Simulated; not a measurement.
# How the atoms sit in LuF₃

LuF₃ in the trigonal space group P3̄c1, with a = 6.642 Å and c = 6.837 Å. The picture shows the structure after relaxing cell and atoms with PBEsol.

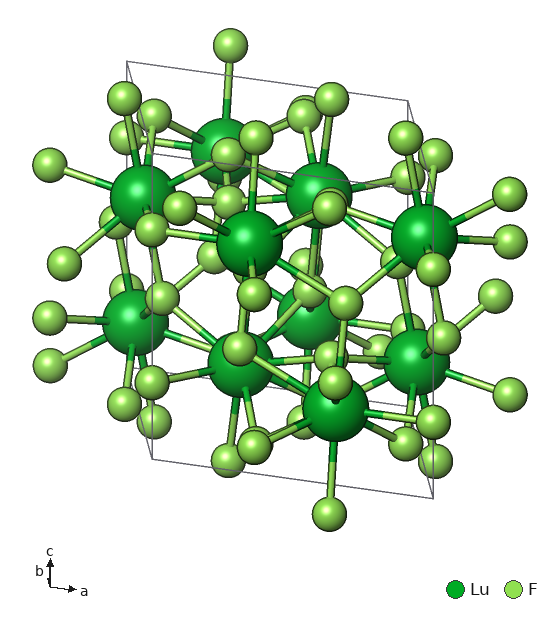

Thin lines mark the conventional cell. Atoms beyond the cell are drawn where they complete the neighbours of those inside.

## Questions

1. How many F atoms surround each Lu, and how far away?
2. And seen from F: to which atoms is it bound?
3. Which formula do these two numbers give?

## Answers

1. Nine F, seven at 2.22–2.30 Å and two at 2.42 Å.
2. To three Lu.
3. Each Lu has 9 bonds to F and each F has 3 to Lu, so there are 9/3 = 3 F for each Lu: LuF₃.

The run says nothing on whether this crystal structure is the stable one.

Measured cost: 1.8 min on 4 threads of Arm Neoverse V2, shared host (cell relaxation, PBEsol, LuF3, 24 atoms, k-mesh 5×5×4, cutoff 420 eV).
